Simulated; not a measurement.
# The crystal structure of InOF

InOF, orthorhombic, space group Fddd (No. 70), a = 7.057 Å, b = 8.399 Å and c = 10.225 Å. Cell and atoms were relaxed with r²SCAN.

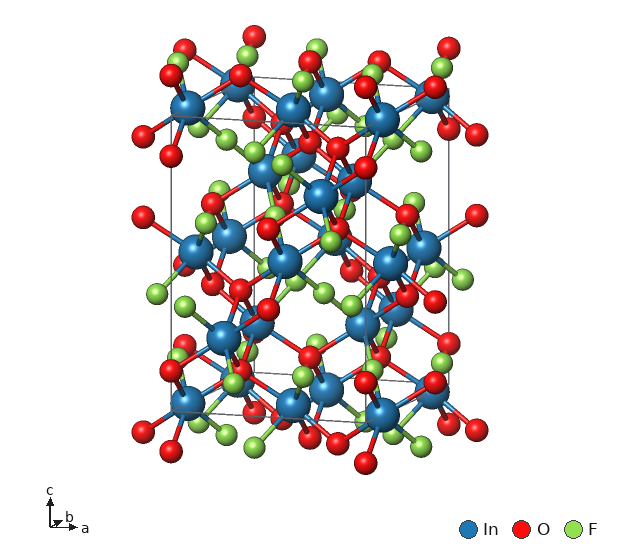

Thin lines mark the conventional cell. Atoms beyond the cell are drawn where they complete the neighbours of those inside.

Around each In lie four O and two F, 2.14–2.19 Å away. Each O is bound to four In. Each F is bound to two In. The bonds link all atoms into one three-dimensional net.

With 16 formula units in a cell of 606.0 Å³ the density is 6.57 g/cm³. Whether InOF takes this structure at room conditions isn't tested here.

Measured cost: 33 s on 4 threads of Arm Neoverse V2, shared host (cell relaxation, r2SCAN, InOF, 12 atoms, k-mesh 6×6×6, cutoff 500 eV).
